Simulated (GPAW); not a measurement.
# P2Ru (Pnnm): dielectric function

Wanted: the dielectric function of P2Ru (Pnnm), with cost.

Method: LDA and many-body steps on it, plane waves, in GPAW 26.7.0.

## (1) The starting structure

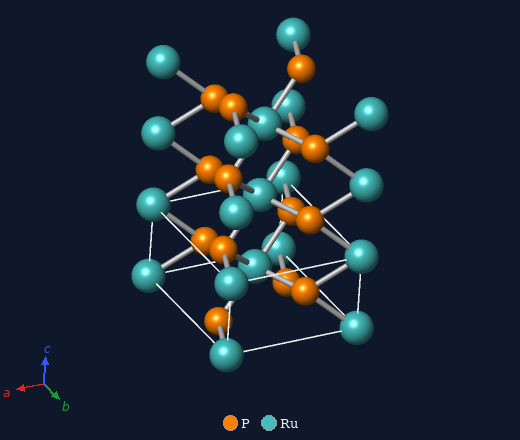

The cell as given, from a free direction (phosphorus orange, ruthenium teal). 1×1×3 cells are drawn. Some periodic images of atoms are drawn too.

Structure file:

```cif
data_structure
_symmetry_space_group_name_H-M 'Pnnm'
_symmetry_Int_Tables_number 58
_cell_length_a 5.1169
_cell_length_b 5.8915
_cell_length_c 2.8709
_cell_angle_alpha 90.000
_cell_angle_beta 90.000
_cell_angle_gamma 90.000
_cell_volume 86.55
loop_
_atom_site_label
_atom_site_type_symbol
_atom_site_symmetry_multiplicity
_atom_site_Wyckoff_symbol
_atom_site_fract_x
_atom_site_fract_y
_atom_site_fract_z
_atom_site_occupancy
P1 P 4 g 0.16170 0.37270 0.00000 1
Ru1 Ru 2 a 0.00000 0.00000 0.00000 1
```

The cell and positions come from the Crystallography Open Database and are kept as given unless a step says otherwise.

## (2) Empty states on the mesh, 6×4×8 mesh, 115 bands

This step: GPAW 26.7.0; DFT, LDA, plane waves, PAW.

The sums over transitions need many empty states on a uniform mesh; this step solves for them.

File run.py:

```python
import json
import numpy as np
from gpaw.mpi import world
from gpaw import GPAW

calc = GPAW('gs.gpw').fixed_density(kpts={'size': (6, 4, 8), 'gamma': True},
    nbands=134,
    convergence={'bands': 115},
    txt='nscf.txt')
calc.write('full.gpw', mode='all')
res = {}
kpts = calc.get_ibz_k_points()
res['kpts'] = kpts
res['eigenvalues'] = [calc.get_eigenvalues(kpt=k) for k in range(len(kpts))]
res['n_electrons'] = calc.get_number_of_electrons()

if world.rank == 0:
    with open('result.json', 'w') as f:
        json.dump(res, f, default=lambda x: x.tolist())
```

On the command line:

```sh
mpirun -n 4 gpaw python run.py
```

Numbers of over 12 decimals in the logs are rounded to 6 here.

Log:

```text
Diagonalizing LCAO Hamiltonian
Converting LCAO to pw mode
convergence criteria:
- Maximum integral of absolute [eigenst]ate change: 4e-08 eV^2 / valence electron
maximum number of iterations: 100

SCF iterations
|iter     |     time |      energy | eigst |  dens |
|iter:   1|  |             | +3.68 |       |
|iter:   2|  |             | +2.46 |       |
|iter:   3|  |             | +1.31 |       |
[...]
|iter:  10|  |             | -6.10 |       |
|iter:  11|  |             | -7.00 |       |
|iter:  12|  |             | -7.43c|       |
SCF steps: 12
  __  _  _
 | _ |_)|_||  |
 |__||  | ||/\| - 26.7.0

Input parameters:
  mode=PW(ecut=450.000000),
  convergence={'bands': 115},
  gpts=array([27, 30, 15]),
  kpts=MonkhorstPack(size=(6, 4, 8), gamma=True),
  maxiter=100,
  nbands=134,
  occupations=Occupations(name='fermi-dirac', width=0.001, fixmagmom=False),
  parallel={},
  xc=XC(name='LDA')
# Writing to full.gpw (mode='all')
  [... matrices ...]

timing:  # [seconds]
  Total: 0.131  # ━━━━━━━━━━━━━━━━━━━━━━━━━━━━━━━━━━━━━━━━━━━━━━━━━━━━━━━━━━━
```

The job ended after 2 min (4 MPI ranks of Arm Neoverse V1, shared host; peak memory 1.1 GiB; 8.1 min of CPU time).

This step gave:

```yaml
gap: 0.4355 eV
k_of_the_valence_top: 0, 0.5, 0.5
k_of_the_conduction_bottom: 0, 0, 0.25
least_direct_gap: 0.9311 eV
k_points_computed: 70
lowest_point_of_the_top_converged_band_above_the_valence_top: 46.85 eV
```

On this mesh the gap is 0.436 eV.

## (3) RPA response

The response function is computed on a frequency grid, with local fields up to the given cutoff.

This step: linear response, RPA, on LDA, plane waves, PAW.

File run.py:

```python
import json
import numpy as np
from gpaw.mpi import world
from gpaw.response.df import DielectricFunction

df = DielectricFunction('full.gpw',
    ecut=50,
    nbands=115,
    eta=0.2,
    frequencies={'type': 'nonlinear', 'domega0': 0.05, 'omega2': 10.0},
    intraband=False,
    txt='df.txt')
res = {'optical': {}, 'eels': []}
for d in 'xyz':
    y0, y = df.get_dielectric_function(direction=d, xc='RPA', filename=None)
    res['optical'][d] = [y0.real, y0.imag, y.real, y.imag]
res['w'] = df.get_frequencies()
for q_c in [[0.1666666667, 0, 0], [0.5, 0, 0], [0.8333333333, 0, 0], [1.1666666667, 0, 0]]:
    res['eels'].append(df.get_eels_spectrum(q_c=q_c, xc='RPA', filename=None))

if world.rank == 0:
    with open('result.json', 'w') as f:
        json.dump(res, f, default=lambda x: x.tolist())
```

On the command line:

```sh
mpirun -n 4 gpaw python run.py
```

Log:

```text
Using integrator: PointIntegrator
NonLinearFrequencyDescriptor(from 0.000 to 123.707 eV, 405 points)
Nonperiodic BCs:  [False False False]
Using integrator: PointIntegrator
NonLinearFrequencyDescriptor(from 0.000 to 123.707 eV, 405 points)
Nonperiodic BCs:  [False False False]

Calculating chi0 body with:
    Ground state adapter containing:
    Number of spins: 1
    Number of kpoints: 192
    Number of irreducible kpoints: 70
    Number of completely occupied states: 26
    Number of partially occupied states: 26
    Occupied states memory: 4.820251 M / cpu

    Linear response parametrization:
    q_c: [0.0, 0.0, 0.0]
    Number of frequency points: 405
    Planewave cutoff: 50.0
    Number of bands: 115
    Number of planewaves: 73
    Broadening (eta): 0.2
    comm.size: 4
    kncomm.size: 4
    blockcomm.size: 1

    Memory estimate of potentially large arrays:
        chi0_wGG: 32.932205 M / cpu
Integrating chi0 body.

Symmetries of q_c:
    Direct symmetries (Uq -> q): 4
    Indirect symmetries (TUq -> q): 0
In total 4 allowed symmetries.

  [... matrices ...]
70 groups of equivalent kpoints. 63.541667% reduction.

Integral kind: spectral function

Calculating chi0 optical extensions with:
    Ground state adapter containing:
    Number of spins: 1
    Number of kpoints: 192
    Number of irreducible kpoints: 70
    Number of completely occupied states: 26
    Number of partially occupied states: 26
    Occupied states memory: 4.820251 M / cpu

    Linear response parametrization:
    Number of frequency points: 405
    Planewave cutoff: 50.0
    Number of bands: 115
    Number of planewaves: 73
    Broadening (eta): 0.2
Integrating chi0 head and wings.

Symmetries of q_c:
    Direct symmetries (Uq -> q): 4
    Indirect symmetries (TUq -> q): 0
In total 4 allowed symmetries.

  [... matrices ...]
70 groups of equivalent kpoints. 63.541667% reduction.

Integral kind: spectral function wings

Calculating chi0 body with:
    Ground state adapter containing:
    Number of spins: 1
    Number of kpoints: 192
    Number of irreducible kpoints: 70
    Number of completely occupied states: 26
    Number of partially occupied states: 26
    Occupied states memory: 4.820251 M / cpu

    Linear response parametrization:
    q_c: [0.1666666667, 0.0, 0.0]
    Number of frequency points: 405
    Planewave cutoff: 50.0
    Number of bands: 115
    Number of planewaves: 74
    Broadening (eta): 0.2
    comm.size: 4
    kncomm.size: 4
    blockcomm.size: 1

    Memory estimate of potentially large arrays:
        chi0_wGG: 33.840637 M / cpu
Integrating chi0 body.

Symmetries of q_c:
    Direct symmetries (Uq -> q): 2
    Indirect symmetries (TUq -> q): 0
In total 2 allowed symmetries.

  [... matrices ...]
120 groups of equivalent kpoints. 37.5% reduction.

Integral kind: spectral function

[... 3 further calls ...]
```

It took 76 s on 4 MPI ranks; peak memory 1.4 GiB; 5.1 min of CPU time.

Numbers from this step:

```yaml
eps_at_zero_frequency: 18.55
the_same_without_local_fields: 19.04
```

The static value is 18.55.

The ε₂ has structure finer than the step of the table below, so its rows give means over 2.5 eV, whole bins alone (the curve runs from 0 to 39.8 eV). Peaks (eV: height): xx, no local fields 2.40: 18.0, 4.00: 22.0; xx, local fields 2.40: 17.4, 4.00: 21.3; yy, no local fields 3.80: 25.3; yy, local fields 3.80: 25.5; zz, no local fields 4.20: 25.5.

RPA, broadening 0.2 eV. The ε₂ by photon energy; means over each step:

```tsv
photon energy (eV)	xx, no local fields	xx, local fields	yy, no local fields	yy, local fields	zz, no local fields	zz, local fields
2.5	14.0	13.5	15.9	15.5	9.56	9.10
5.0	17.2	16.8	15.7	15.6	18.2	18.0
7.5	8.56	8.47	6.92	6.60	5.55	5.50
10.0	3.62	3.48	4.31	3.98	4.36	3.85
12.5	1.65	1.63	1.90	1.85	2.49	2.22
15.0	0.894	0.904	0.989	1.03	1.19	1.17
17.5	0.491	0.468	0.554	0.555	0.672	0.769
20.0	0.375	0.350	0.385	0.368	0.403	0.522
22.5	0.249	0.215	0.263	0.259	0.252	0.326
25.0	0.193	0.162	0.198	0.152	0.172	0.203
27.5	0.152	0.121	0.170	0.118	0.135	0.136
30.0	0.138	0.102	0.153	0.104	0.114	0.0976
32.5	0.110	0.0865	0.140	0.102	0.108	0.0803
35.0	0.100	0.0706	0.104	0.0889	0.0932	0.0627
37.5	0.0820	0.0602	0.0782	0.0697	0.0873	0.0531
```

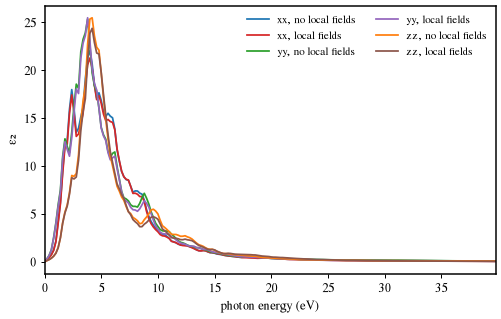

ε₂ against photon energy.

Optical limit, local fields. The loss function by energy loss; read off at these points:

```tsv
energy loss (eV)	xx	yy	zz
0.0	0	0	0
2.0	0.0208	0.0248	0.0157
4.0	0.0414	0.0431	0.0332
6.0	0.0673	0.0880	0.0769
8.0	0.112	0.158	0.173
10.0	0.133	0.152	0.182
12.0	0.216	0.234	0.307
14.0	0.342	0.346	0.35
16.0	0.464	0.513	0.644
18.0	0.997	0.994	0.994
20.0	2.08	2.01	1.52
22.0	4.30	3.46	2.68
22.6	4.51	3.99	3.10
22.8	4.22	4.00	3.20
23.6	3.25	3.90	3.82
24.0	2.69	3.32	3.48
26.0	1.21	1.16	1.87
28.0	0.582	0.589	0.829
30.0	0.372	0.372	0.424
32.0	0.285	0.298	0.277
34.0	0.188	0.225	0.187
36.0	0.146	0.188	0.129
38.0	0.112	0.131	0.102
```

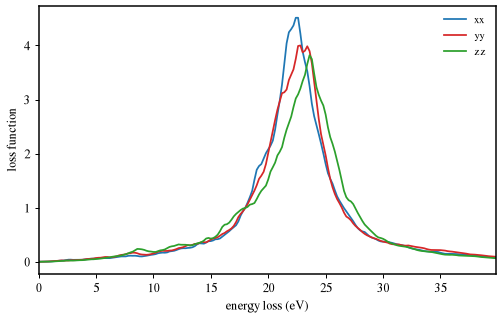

Loss function against energy loss.

The -Im 1/eps(q) has structure finer than the step of the table below, so its rows give means over 5 eV, whole bins alone (the curve runs from 0 to 39.8 eV). Peaks (eV: height): q = 0.205 1/A 22.8: 3.99; q = 0.614 1/A 23.6: 3.15; q = 1.023 1/A 25.2: 2.27; q = 1.433 1/A 27.4: 1.20.

RPA, local fields; q along the first reciprocal vector. Table of -Im 1/eps(q) by energy loss; means over each step:

```tsv
energy loss (eV)	q = 0.205 1/A	q = 0.614 1/A	q = 1.023 1/A	q = 1.433 1/A
5	0.0564	0.0563	0.0592	0.0601
10	0.144	0.159	0.165	0.159
15	0.371	0.356	0.340	0.324
20	1.86	1.34	0.875	0.616
25	2.42	2.42	1.89	1.10
30	0.620	0.801	1.08	1.06
35	0.305	0.355	0.531	0.748
```

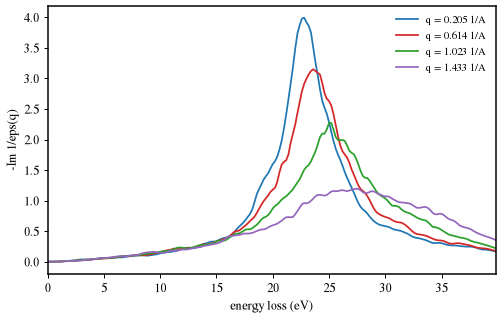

-Im 1/eps(q), plotted against energy loss.

## (4) ALDA response

This step: linear response, ALDA, on LDA, plane waves, PAW.

run.py, as its differences from that of step 3:

```diff
@@ -14,7 +14,7 @@
 for d in 'xyz':
-    y0, y = df.get_dielectric_function(direction=d, xc='RPA', filename=None)
+    y0, y = df.get_dielectric_function(direction=d, xc='ALDA', filename=None)
     res['optical'][d] = [y0.real, y0.imag, y.real, y.imag]
 res['w'] = df.get_frequencies()
-for q_c in [[0.1666666667, 0, 0], [0.5, 0, 0], [0.8333333333, 0, 0], [1.1666666667, 0, 0]]:
-    res['eels'].append(df.get_eels_spectrum(q_c=q_c, xc='RPA', filename=None))
+for q_c in [[0.8333333333, 0, 0]]:
+    res['eels'].append(df.get_eels_spectrum(q_c=q_c, xc='ALDA', filename=None))
```

On the command line:

```sh
mpirun -n 4 gpaw python run.py
```

Log:

```text
Using integrator: PointIntegrator
NonLinearFrequencyDescriptor(from 0.000 to 123.707 eV, 405 points)
Nonperiodic BCs:  [False False False]
Using integrator: PointIntegrator
NonLinearFrequencyDescriptor(from 0.000 to 123.707 eV, 405 points)
Nonperiodic BCs:  [False False False]

Calculating chi0 body with:
    Ground state adapter containing:
    Number of spins: 1
    Number of kpoints: 192
    Number of irreducible kpoints: 70
    Number of completely occupied states: 26
    Number of partially occupied states: 26
    Occupied states memory: 4.820251 M / cpu

    Linear response parametrization:
    q_c: [0.0, 0.0, 0.0]
    Number of frequency points: 405
    Planewave cutoff: 50.0
    Number of bands: 115
    Number of planewaves: 73
    Broadening (eta): 0.2
    comm.size: 4
    kncomm.size: 4
    blockcomm.size: 1

    Memory estimate of potentially large arrays:
        chi0_wGG: 32.932205 M / cpu
Integrating chi0 body.

Symmetries of q_c:
    Direct symmetries (Uq -> q): 4
    Indirect symmetries (TUq -> q): 0
In total 4 allowed symmetries.

  [... matrices ...]
70 groups of equivalent kpoints. 63.541667% reduction.

Integral kind: spectral function

Calculating chi0 optical extensions with:
    Ground state adapter containing:
    Number of spins: 1
    Number of kpoints: 192
    Number of irreducible kpoints: 70
    Number of completely occupied states: 26
    Number of partially occupied states: 26
    Occupied states memory: 4.820251 M / cpu

    Linear response parametrization:
    Number of frequency points: 405
    Planewave cutoff: 50.0
    Number of bands: 115
    Number of planewaves: 73
    Broadening (eta): 0.2
Integrating chi0 head and wings.

Symmetries of q_c:
    Direct symmetries (Uq -> q): 4
    Indirect symmetries (TUq -> q): 0
[...]
RSHE of atom 2
      (l,m)   max weight  avg weight  included
[...]
[... further lines of this kind ...]
      In total: 0.999997 of the surface norm square is covered on average
      In total: 0.999997 of the surface norm square could be covered on average

[...]
(4,-2)  0.00001176  0.00000109  yes
      (4,-1)  0.00000000  0.00000000  yes
[...]
[... further lines of this kind ...]
[...]
Calculating ALDA kernel
Calculating f(G)
    Calculating PAW corrections

[...]
Calculating ALDA kernel
Calculating f(G)
    Calculating PAW corrections

[...]
[... matrices ...]

Calculating chi0 body with:
    Ground state adapter containing:
    Number of spins: 1
    Number of kpoints: 192
    Number of irreducible kpoints: 70
    Number of completely occupied states: 26
    Number of partially occupied states: 26
    Occupied states memory: 4.820251 M / cpu

    Linear response parametrization:
    q_c: [0.8333333333, 0.0, 0.0]
    Number of frequency points: 405
    Planewave cutoff: 50.0
    Number of bands: 115
    Number of planewaves: 74
    Broadening (eta): 0.2
    comm.size: 4
    kncomm.size: 4
    blockcomm.size: 1

    Memory estimate of potentially large arrays:
        chi0_wGG: 33.840637 M / cpu
Integrating chi0 body.

Symmetries of q_c:
    Direct symmetries (Uq -> q): 2
    Indirect symmetries (TUq -> q): 0
In total 2 allowed symmetries.

  [... matrices ...]
120 groups of equivalent kpoints. 37.5% reduction.

Integral kind: spectral function

Calculating ALDA kernel
Calculating f(G)
    Calculating PAW corrections

[...]
RSHE of atom 4
      (l,m)   max weight  avg weight  included
      In total: 0.999999 of the surface norm square is covered on average
      In total: 0.999999 of the surface norm square could be covered on average

    RSHE of atom 5
      (l,m)   max weight  avg weight  included
      In total: 0.999999 of the surface norm square is covered on average
      In total: 0.999999 of the surface norm square could be covered on average
```

It took 47 s on 4 MPI ranks; peak memory 1.7 GiB; 3.1 min of CPU time.

This step gave:

```
ε at zero frequency           : 18.69
the same without local fields : 19.04
```

The static value is 18.69.

The ε₂ has structure finer than the step of the table below, so its rows give means over 2.5 eV, whole bins alone (the curve runs from 0 to 39.8 eV). Peaks (eV: height): xx, no local fields 2.40: 18.0, 4.00: 22.0; xx, local fields 2.40: 17.6, 4.00: 21.4; yy, no local fields 3.80: 25.3; yy, local fields 3.80: 25.7; zz, no local fields 4.20: 25.5.

ALDA, broadening 0.2 eV. ε₂ against photon energy; means over each step:

```tsv
photon energy (eV)	xx, no local fields	xx, local fields	yy, no local fields	yy, local fields	zz, no local fields	zz, local fields
2.5	14.0	13.6	15.9	15.6	9.56	9.30
5.0	17.2	17.0	15.7	15.7	18.2	18.1
7.5	8.56	8.50	6.92	6.61	5.55	5.48
10.0	3.62	3.49	4.31	4.04	4.36	3.94
12.5	1.65	1.64	1.90	1.89	2.49	2.29
15.0	0.894	0.908	0.989	1.04	1.19	1.20
17.5	0.491	0.467	0.554	0.556	0.672	0.769
20.0	0.375	0.343	0.385	0.361	0.403	0.489
22.5	0.249	0.202	0.263	0.241	0.252	0.297
25.0	0.193	0.154	0.198	0.145	0.172	0.184
27.5	0.152	0.118	0.170	0.119	0.135	0.127
30.0	0.138	0.102	0.153	0.107	0.114	0.0941
32.5	0.110	0.0855	0.140	0.103	0.108	0.0805
35.0	0.100	0.0705	0.104	0.0861	0.0932	0.0642
37.5	0.0820	0.0596	0.0782	0.0649	0.0873	0.0559
```

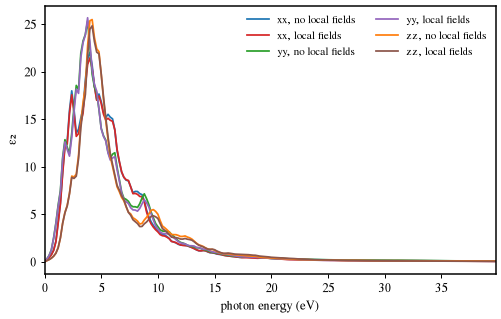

ε₂ against photon energy.

## (5) RPA response, local-field cutoff (6×4×8 mesh, 115 bands, screening to 5 eV, broadening 0.2 eV)

This step: linear response, RPA, on LDA, plane waves, PAW.

run.py, as its differences from that of step 4:

```diff
@@ -6,3 +6,3 @@
 df = DielectricFunction('full.gpw',
-    ecut=50,
+    ecut=5,
     nbands=115,
@@ -14,3 +14,3 @@
 for d in 'xyz':
-    y0, y = df.get_dielectric_function(direction=d, xc='ALDA', filename=None)
+    y0, y = df.get_dielectric_function(direction=d, xc='RPA', filename=None)
     res['optical'][d] = [y0.real, y0.imag, y.real, y.imag]
@@ -18,3 +18,3 @@
 for q_c in [[0.8333333333, 0, 0]]:
-    res['eels'].append(df.get_eels_spectrum(q_c=q_c, xc='ALDA', filename=None))
+    res['eels'].append(df.get_eels_spectrum(q_c=q_c, xc='RPA', filename=None))
```

On the command line:

```sh
mpirun -n 4 gpaw python run.py
```

Log:

```text
Using integrator: PointIntegrator
NonLinearFrequencyDescriptor(from 0.000 to 123.707 eV, 405 points)
Nonperiodic BCs:  [False False False]
Using integrator: PointIntegrator
NonLinearFrequencyDescriptor(from 0.000 to 123.707 eV, 405 points)
Nonperiodic BCs:  [False False False]

Calculating chi0 body with:
    Ground state adapter containing:
    Number of spins: 1
    Number of kpoints: 192
    Number of irreducible kpoints: 70
    Number of completely occupied states: 26
    Number of partially occupied states: 26
    Occupied states memory: 4.820251 M / cpu

    Linear response parametrization:
    q_c: [0.0, 0.0, 0.0]
    Number of frequency points: 405
    Planewave cutoff: 5.0
    Number of bands: 115
    Number of planewaves: 3
    Broadening (eta): 0.2
    comm.size: 4
    kncomm.size: 4
    blockcomm.size: 1

    Memory estimate of potentially large arrays:
        chi0_wGG: 0.055618 M / cpu
Integrating chi0 body.

Symmetries of q_c:
    Direct symmetries (Uq -> q): 4
    Indirect symmetries (TUq -> q): 0
In total 4 allowed symmetries.

  [... matrices ...]
70 groups of equivalent kpoints. 63.541667% reduction.

Integral kind: spectral function

Calculating chi0 optical extensions with:
    Ground state adapter containing:
    Number of spins: 1
    Number of kpoints: 192
    Number of irreducible kpoints: 70
    Number of completely occupied states: 26
    Number of partially occupied states: 26
    Occupied states memory: 4.820251 M / cpu

    Linear response parametrization:
    Number of frequency points: 405
    Planewave cutoff: 5.0
    Number of bands: 115
    Number of planewaves: 3
    Broadening (eta): 0.2
Integrating chi0 head and wings.

Symmetries of q_c:
    Direct symmetries (Uq -> q): 4
    Indirect symmetries (TUq -> q): 0
In total 4 allowed symmetries.

  [... matrices ...]
70 groups of equivalent kpoints. 63.541667% reduction.

Integral kind: spectral function wings

Calculating chi0 body with:
    Ground state adapter containing:
    Number of spins: 1
    Number of kpoints: 192
    Number of irreducible kpoints: 70
    Number of completely occupied states: 26
    Number of partially occupied states: 26
    Occupied states memory: 4.820251 M / cpu

    Linear response parametrization:
    q_c: [0.8333333333, 0.0, 0.0]
    Number of frequency points: 405
    Planewave cutoff: 5.0
    Number of bands: 115
    Number of planewaves: 4
    Broadening (eta): 0.2
    comm.size: 4
    kncomm.size: 4
    blockcomm.size: 1

    Memory estimate of potentially large arrays:
        chi0_wGG: 0.098876953125 M / cpu
Integrating chi0 body.

Symmetries of q_c:
    Direct symmetries (Uq -> q): 2
    Indirect symmetries (TUq -> q): 0
In total 2 allowed symmetries.

  [... matrices ...]
120 groups of equivalent kpoints. 37.5% reduction.

Integral kind: spectral function
```

Run time: 35 s. Hardware: 4 MPI ranks; peak memory 1.1 GiB; 2.4 min of CPU time.

Numbers from this step:

| Item | Value |
| --- | --- |
| ε at zero frequency | 19.02 |
| the same without local fields | 19.04 |

The static value is 19.02.

The ε₂ has structure finer than the step of the table below, so its rows give means over 5 eV, whole bins alone (the curve runs from 0 to 39.8 eV). Peaks (eV: height): xx, no local fields 2.4: 18.0, 4.0: 22.0; xx, local fields 2.4: 18.0, 4.0: 21.9; yy, no local fields 3.8: 25.3; yy, local fields 3.8: 25.3; zz, no local fields 4.2: 25.5.

RPA, broadening 0.2 eV. Table of ε₂ by photon energy; means over each step:

```tsv
photon energy (eV)	xx, no local fields	xx, local fields	yy, no local fields	yy, local fields	zz, no local fields	zz, local fields
5	15.1	15.1	14.9	14.9	14.2	14.2
10	4.11	4.11	4.23	4.23	3.97	3.97
15	0.934	0.930	1.04	1.04	1.33	1.33
20	0.367	0.370	0.396	0.396	0.424	0.424
25	0.195	0.193	0.204	0.204	0.177	0.177
30	0.134	0.134	0.154	0.154	0.117	0.117
35	0.0987	0.0988	0.105	0.105	0.0949	0.0949
```

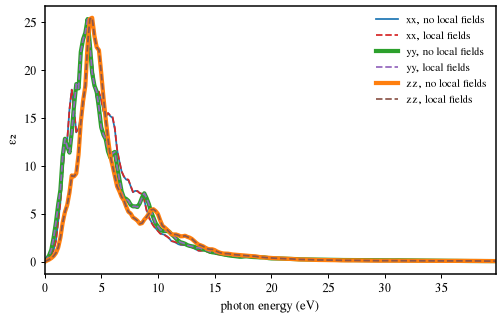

ε₂, plotted against photon energy.

(Continued in part 2 of 2.)

[Paths, hosts, dates, memory and timing lines, banners, echoed tables and standing remarks are left out of the program output.]

[Logs are printed without paths, hosts, clocks, repeated set-up lines and the standing remarks that a program may print on its own settings, such as how far it seeks lower states.]

[Runs of the session that timed out or met a known fault of the program may be left out.]

[Hosts, paths, dates, database ids (printed as entryN), source tags and the programs' standing remarks are cut or masked in the printed files.]
